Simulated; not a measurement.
# How volume shifts the phonons of K

K (space group Fm3̄m, No. 225), with a = 6.579 Å. Phonons computed with PBEsol in the unnamed code at this volume V and at 0.97 and 1.03 V.

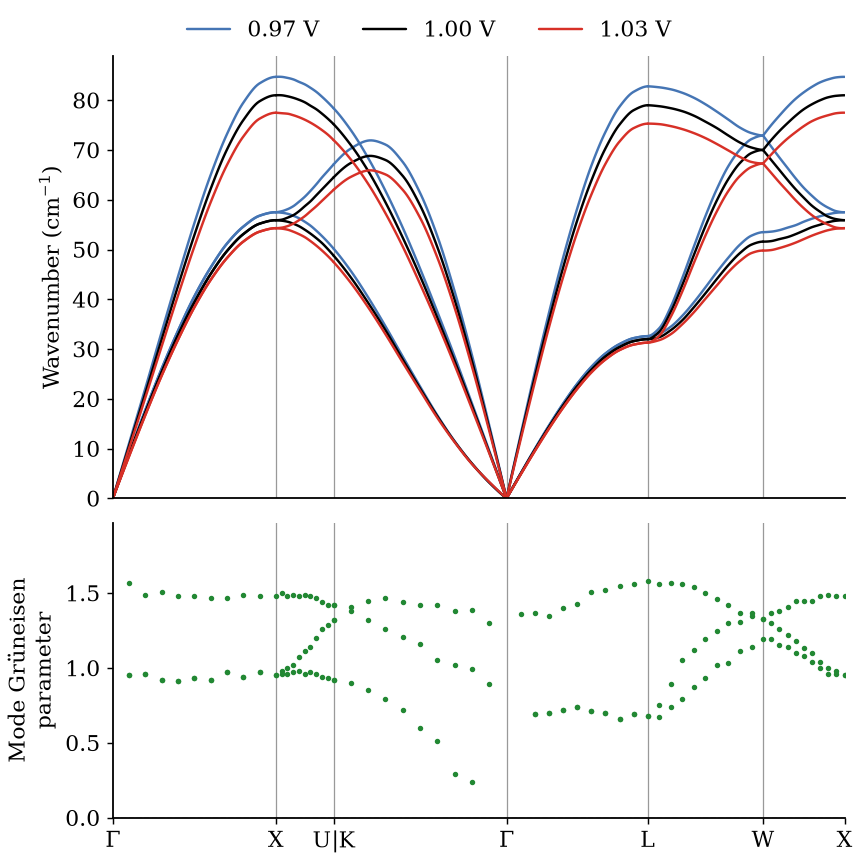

From 97 to 103 % of the volume the highest frequency goes from 84.7 cm⁻¹ to 77.5 cm⁻¹. Every branch softens as the crystal expands. The lower panel gives the mode Grüneisen parameters, −d ln ω / d ln V, one dot for each branch and wavevector. Their median on this path is 1.11.

This is not the usual form of K, which has the space group Im3̄m.

Measured cost of this study's runs, whether or not they are used above (unnamed code, PBEsol, K, 1 atom, cutoff 420 eV), all on 4 threads of Arm Neoverse V1, shared host:

| run | k-mesh | q-mesh | runs | wall time |
| --- | --- | --- | --- | --- |
| SCF | 6×6×6 | – | 1 | 0.42 s |
| cell relaxation | 12×12×12 | – | 3 | 1.9 to 4.5 s each |
| DFPT phonons | 12×12×12 | 4×4×4 | 3 | 90 to 93 s each |
| SCF | 12×12×12 | – | 2 | 0.85 to 0.9 s each |
